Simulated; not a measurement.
# SiO (triplet): a spread of methods, bases and active spaces

Aim: run SiO (triplet) at one geometry under a spread of methods, basis sets, frozen cores, active spaces and options, and see what each costs and gives.

Program: an electronic-structure code, Gaussian basis. Level of theory: the settings change from run to run. These are calculated values, not measurements.

### Step 1. What is computed

The geometry is a PBE0/def2-TZVP stationary point (not a proven minimum).

2 atoms, charge 0, spin multiplicity 3.

Atoms are counted from 1 here; the program's logs count them from 0.

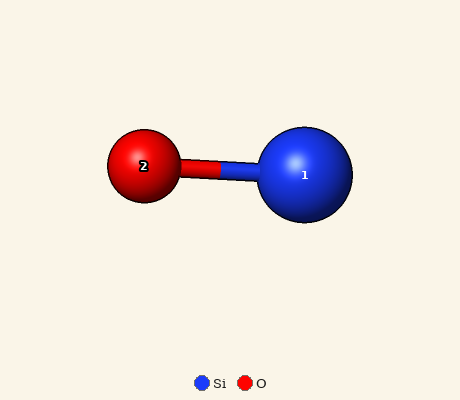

The geometry (silicon blue, oxygen red); atoms are numbered from 1 in the order of the file.

### Step 2. HF/cc-pVDZ

File in.yaml:

```yaml
crystal:
  periodic: [false, false, false]
  atoms:
    - {symbol: Si, position_ang: [0.000000, 0.000000, 0.000000]}
    - {symbol: O, position_ang: [0.000000, 0.000000, 1.723500]}
basis:
  gaussian: {orbitals: cc-pVDZ}
magnetization: {spin_polarized: true, initial_magnetization: 2}
hamiltonian: {xc: hf}
output: {forces: true, orbitals: {seedname: orbitals}}
```

Command:

```sh
> dft run in.yaml --threads 1 --pin off --events-out ev --progress --plain --max-ram 2393MiB
```

Log:

```text
Functional definition: HF
  name "HF"
  cite "Fock, Z. Phys. 61, 126 (1930) doi:10.1007/BF01340294"
  parent pbe
  exchange = exact_x
  correlation = 0
314 factors; integrals over basis functions are off by at most 6.1e-4 eV
mean field evaluation 1: about -9892.0732 eV, gradient 2.5e1 eV
mean field evaluation 2: about -9892.1034 eV, gradient 2.5e1 eV
mean field evaluation 4: about -9895.5942 eV, gradient 2.9e0 eV
mean field evaluation 8: about -9895.8553 eV, gradient 5.4e-1 eV
mean field evaluation 16: about -9895.8758 eV, gradient 1.4e-5 eV
mean field evaluation 32: about -9897.0416 eV, gradient 1.4e-3 eV
mean field evaluation 64: about -9896.8200 eV, gradient 6.3e-1 eV
mean field evaluation 96: about -9895.8762 eV, gradient 1.5e-1 eV
mean field evaluation 128: about -9897.0342 eV, gradient 4.4e-1 eV
mean field evaluation 160: about -9891.5970 eV, gradient 1.3e1 eV
mean field evaluation 192: about -9896.7088 eV, gradient 4.3e-5 eV
mean field evaluation 224: about -9885.0236 eV, gradient 2.3e1 eV
mean field -9897.04160325 eV, -363.7095704638 hartree, gradient 2.1e-5 eV, S^2 2.031733; 9 other end points of the search recorded, 0 dependent functions left out
the calculation of the forces begins
reference -9897.04160325 eV, -363.7095704638 hartree; 12, 10 occupied and 20, 22 virtual orbitals, 314 factors
Total energy: -9897.04160325 eV, -363.7095704638 hartree
Atom 0 at     0.000000     0.000000     0.000000 Å, force     0.000000    -0.000000    -0.532544 eV/Å
Atom 1 at     0.000000     0.000000     1.723500 Å, force     0.000000     0.000000     0.532544 eV/Å
Dipole moment:     0.000000     0.000000    -0.247834 e Å
```

Wall time 0.81 s (1 thread of Intel Xeon Platinum 8488C, shared host).

From the report: ⟨S²⟩ of the determinant 2.032 (pure triplet: 2.00).

### Step 3. CCSDT(Q)/B on UHF/6-31G

File in.yaml:

```yaml
crystal:
  periodic: [false, false, false]
  atoms:
    - {symbol: Si, position_ang: [0.000000, 0.000000, 0.000000]}
    - {symbol: O, position_ang: [0.000000, 0.000000, 1.723500]}
basis:
  gaussian: {orbitals: 6-31G}
magnetization: {spin_polarized: true, initial_magnetization: 2}
correlation: {method: ccsdt_q_b, electrons: valence}
accuracy: high
output: {forces: true}
```

The command is unchanged.

Log, shortened:

```text
Functional definition: HF
  name "HF"
  cite "Fock, Z. Phys. 61, 126 (1930) doi:10.1007/BF01340294"
  parent pbe
[...]
406 factors; integrals over basis functions are off by at most 2.7e-9 eV
[...]
mean field -9895.27347971 eV, -363.6445931220 hartree, gradient 8.6e-8 eV, S^2 2.012923; 17 other end points of the search recorded, 0 dependent functions left out
determinant -9895.27347971 eV, -363.6445931220 hartree, with singles and doubles -9898.83527185 eV, -363.7754865688 hartree
determinant -9894.97336102 eV, -363.6335639635 hartree, with singles and doubles -9898.49395560 eV, -363.7629434280 hartree
determinant -9894.19217466 eV, -363.6048558945 hartree, with singles and doubles -9898.50799291 eV, -363.7634592899 hartree
determinant -9893.72495223 eV, -363.5876857868 hartree, with singles and doubles -9898.29015412 eV, -363.7554538618 hartree
[...]
determinant -9893.72495223 eV, -363.5876857868 hartree, with singles and doubles -9898.47088901 eV, -363.7620957466 hartree
6 core orbitals not correlated: weight in the atoms' cores, before any rotation towards them, 1.000 or more for the frozen orbitals, at most 0.000 for the correlated occupied ones
reference -9895.27347971 eV, -363.6445931220 hartree; 6, 4 occupied and 10, 12 virtual orbitals, 406 factors
second order -3.13537540 eV of doubles, -0.00000000 eV of singles
cycle   1  -3.31073879 eV  change   -1.8e-1 eV  update   8.3e-2
[...]
cycle  45  -3.86444390 eV  change  -1.3e-10 eV  update  1.2e-10
perturbative correction -0.04187607 eV, -0.0015389173 hartree
WARN: these amplitudes may be one of several solutions (largest doubles amplitude 0.69, level shift 0.00 eV)
[...]
Total energy: -9899.17979968 eV, -363.7881477330 hartree
Atom 0 at     0.000000     0.000000     0.000000 Å, force    -0.000000    -0.000000    -3.181134 eV/Å
Atom 1 at     0.000000     0.000000     1.723500 Å, force    -0.000000     0.000000     3.181134 eV/Å
Dipole moment:    -0.000000    -0.000000    -0.228765 e Å
```

Run time: 16 s. Hardware: 1 thread of Intel Xeon Platinum 8488C, shared host.

From the report: ⟨S²⟩ of the determinant 2.013 (pure triplet: 2.00); correlation -3.9063 eV; T1 0.030; largest double amplitude 0.69. The report flags that the cluster equations may have other roots.

### Step 4. MRCISD+Q(4,6)/6-31G

File in.yaml:

```yaml
crystal:
  periodic: [false, false, false]
  atoms:
    - {symbol: Si, position_ang: [0.000000, 0.000000, 0.000000]}
    - {symbol: O, position_ang: [0.000000, 0.000000, 1.723500]}
basis:
  gaussian: {orbitals: 6-31G}
magnetization: {spin_polarized: false, initial_magnetization: 2}
correlation: {method: fic_mrcisd_q, electrons: outside_noble_gas, active_space: {window: {electrons: 4, orbitals: 6}}}
```

Same command.

Log, shortened:

```text
Functional definition: HF
  name "HF"
  cite "Fock, Z. Phys. 61, 126 (1930) doi:10.1007/BF01340294"
  parent pbe
[...]
215 factors; integrals over basis functions are off by at most 1.4e-4 eV
[...]
mean field -9895.21868267 eV, -363.6425793679 hartree, gradient 5.6e-6 eV, S^2 2.000000; 16 other end points of the search recorded, 0 dependent functions left out
reference -9895.21868267 eV, -363.6425793679 hartree; 12, 10 occupied and 10, 12 virtual orbitals, 215 factors
state -9895.99314166 eV, -363.6710402110 hartree
contracted CI cycle   1: correlation 0.00000000 eV, 0.0000000000 hartree, residual 1.39e1 eV
contracted CI cycle   2: correlation -2.53483491 eV, -0.0931534649 hartree, residual 2.87e0 eV
contracted CI cycle   3: correlation -2.71503432 eV, -0.0997756710 hartree, residual 1.20e0 eV
[...]
contracted CI cycle   5: correlation -2.97520087 eV, -0.1093366153 hartree, residual 2.36e-1 eV
contracted CI cycle   6: correlation -2.97706911 eV, -0.1094052717 hartree, residual 1.45e-1 eV
contracted CI cycle   7: correlation -2.97810074 eV, -0.1094431834 hartree, residual 1.08e-1 eV
contracted CI cycle   8: correlation -2.97845768 eV, -0.1094563008 hartree, residual 4.99e-2 eV
contracted CI cycle   9: correlation -2.97851096 eV, -0.1094582588 hartree, residual 1.66e-2 eV
contracted CI cycle  10: correlation -2.97851719 eV, -0.1094584878 hartree, residual 5.61e-3 eV
contracted CI cycle  11: correlation -2.97851787 eV, -0.1094585129 hartree, residual 2.09e-3 eV
contracted CI cycle  12: correlation -2.97851798 eV, -0.1094585168 hartree, residual 7.72e-4 eV
state -9895.76706194 eV, -363.6627319346 hartree; corrected -9898.92331323 eV, -363.7787220301 hartree
state -9895.99314166 eV, -363.6710402110 hartree; corrected -9898.95836222 eV, -363.7800100568 hartree
Total energy: -9898.95836222 eV, -363.7800100568 hartree
```

Wall time 2.7 s (1 thread of Intel Xeon Platinum 8488C, shared host).

From the report: 117 determinants; active occupations 1.97, 1.00, 0.99, 0.03, 0.00, 0.00.

### Step 5. CCSDT(Q)/B on ROHF/cc-pVDZ

File in.yaml:

```yaml
crystal:
  periodic: [false, false, false]
  atoms:
    - {symbol: Si, position_ang: [0.000000, 0.000000, 0.000000]}
    - {symbol: O, position_ang: [0.000000, 0.000000, 1.723500]}
basis:
  gaussian: {orbitals: cc-pVDZ}
magnetization: {spin_polarized: false, initial_magnetization: 2}
correlation: {method: ccsdt_q_b, electrons: outside_noble_gas}
output: {forces: true}
```

The command is unchanged.

Log, shortened:

```text
Functional definition: HF
  name "HF"
  cite "Fock, Z. Phys. 61, 126 (1930) doi:10.1007/BF01340294"
  parent pbe
[...]
545 factors; integrals over basis functions are off by at most 1.8e-7 eV
[...]
mean field -9896.80520142 eV, -363.7008828567 hartree, gradient 4.3e-6 eV, S^2 2.000000; 18 other end points of the search recorded, 0 dependent functions left out
[...]
determinant -9896.80520142 eV, -363.7008828567 hartree, with singles and doubles -9903.12814024 eV, -363.9332465725 hartree
determinant -9896.48900008 eV, -363.6892626718 hartree, with singles and doubles -9902.77714756 eV, -363.9203478292 hartree
determinant -9895.59955666 eV, -363.6565762290 hartree, with singles and doubles -9902.62497135 eV, -363.9147554568 hartree
determinant -9891.95897443 eV, -363.5227872997 hartree, with singles and doubles -9899.19130921 eV, -363.7885707007 hartree
[...]
determinant -9895.59955666 eV, -363.6565762290 hartree, with singles and doubles -9902.64406978 eV, -363.9154573113 hartree
6 core orbitals not correlated: weight in the atoms' cores, before any rotation towards them, 1.000 or more for the frozen orbitals, at most 0.000 for the correlated occupied ones
reference -9896.80520142 eV, -363.7008828567 hartree; 6, 4 occupied and 20, 22 virtual orbitals, 545 factors
second order -5.44078298 eV of doubles, -0.13896384 eV of singles
cycle   1  -6.02284652 eV  change   -4.4e-1 eV  update   8.8e-2
[...]
cycle  32  -6.64994751 eV  change    4.3e-7 eV  update   2.0e-7
perturbative correction -0.08071847 eV, -0.0029663491 hartree
WARN: these amplitudes may be one of several solutions (largest doubles amplitude 0.55, level shift 0.00 eV)
[...]
Total energy: -9903.53586740 eV, -363.9482302693 hartree
Atom 0 at     0.000000     0.000000     0.000000 Å, force    -0.000000    -0.000000    -1.218281 eV/Å
Atom 1 at     0.000000     0.000000     1.723500 Å, force     0.000000    -0.000000     1.218281 eV/Å
Dipole moment:     0.000000    -0.000000    -0.130137 e Å
```

Run time: 54 s. Hardware: 1 thread of Intel Xeon Platinum 8488C, shared host; peak memory 0.55 GiB.

From the report: correlation -6.7307 eV; T1 0.031; largest double amplitude 0.55. The report flags that the cluster equations may have other roots.

### Step 6. All runs side by side

Where basis and cores are those of an earlier FCI/6-31G run (-9899.1733 eV), and the state is the same kind, the miss against it is given. † marks a result that the program doubts.

| level | correlated | functions | energy (eV) | from FCI (meV) | time |
| --- | --- | --- | --- | --- | --- |
| HF/cc-pVDZ |  | 32 | -9897.0416 |  | 0.81 s |
| CCSDT(Q)/B on UHF/6-31G † | valence | 22 | -9899.1798 | -6.5 | 16 s |
| MRCISD+Q(4,6)/6-31G | outside noble gas | 22 | -9898.9584 | 215.0 | 2.7 s |
| CCSDT(Q)/B on ROHF/cc-pVDZ † | outside noble gas | 32 | -9903.5359 |  | 54 s |

### Step 7. Summary of results

| quantity | value |
| --- | --- |
| runs | 4 |
| quickest | HF/cc-pVDZ, 0.81 s |
| slowest | CCSDT(Q)/B on ROHF/cc-pVDZ †, 54 s |

**Reading.** Total energies in different bases, with other cores or another treatment of relativity can't be set against each other. CCSDT(Q)/B on ROHF/cc-pVDZ † took 66 times as long as HF/cc-pVDZ; the jobs differ in more than the method. Among the correlated runs with a miss given, it spans -6 to +215 meV.
